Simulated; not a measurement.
# TiSeS: density of states by element and shell

TiSeS, trigonal, space group P3m1 (No. 156), with a = 3.488 Å and c = 6.182 Å. Computed with LDA (a plane-wave cutoff of 420 eV and 12 × 12 × 6 k-points); the density of states was taken on 18 × 18 × 10 k-points. Zero is the Fermi level.

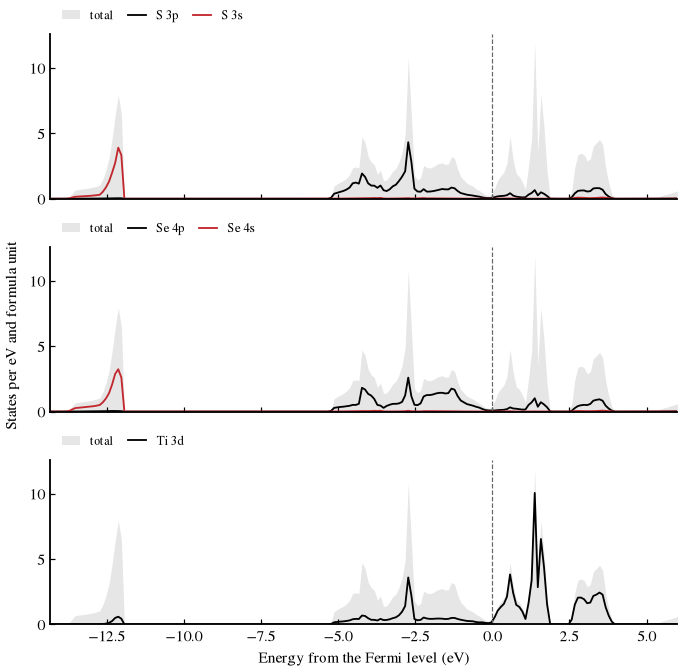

At the Fermi level lie 0.41 states per eV and formula unit, mostly Ti 3d (65 %) with Se 4p (15 %) and S 3p (15 %). The Fermi level lies at a dip of the curve, which within 1.5 eV rises to 3.2 below and 12 above. From the Fermi level filled states run without a break down to −5.2 eV; the lowest 1 eV of this range is a mix of S 3p (45 %), Se 4p (28 %) and Ti 3d (16 %).

Counted by oxidation states this would be a semiconductor: LDA makes gaps too small and may have closed this one. The structure is taken as given: this run doesn't tell whether it is the form that the compound takes at room conditions.

Cost of the run (SCF, fields at the nuclei and DOS, LDA, TiSeS, 3 atoms, k-mesh 12×12×6, cutoff 420 eV, dense mesh 18×18×10): 7.8 s of wall time on 4 threads of Intel Xeon 6975P-C (Granite Rapids), shared host.
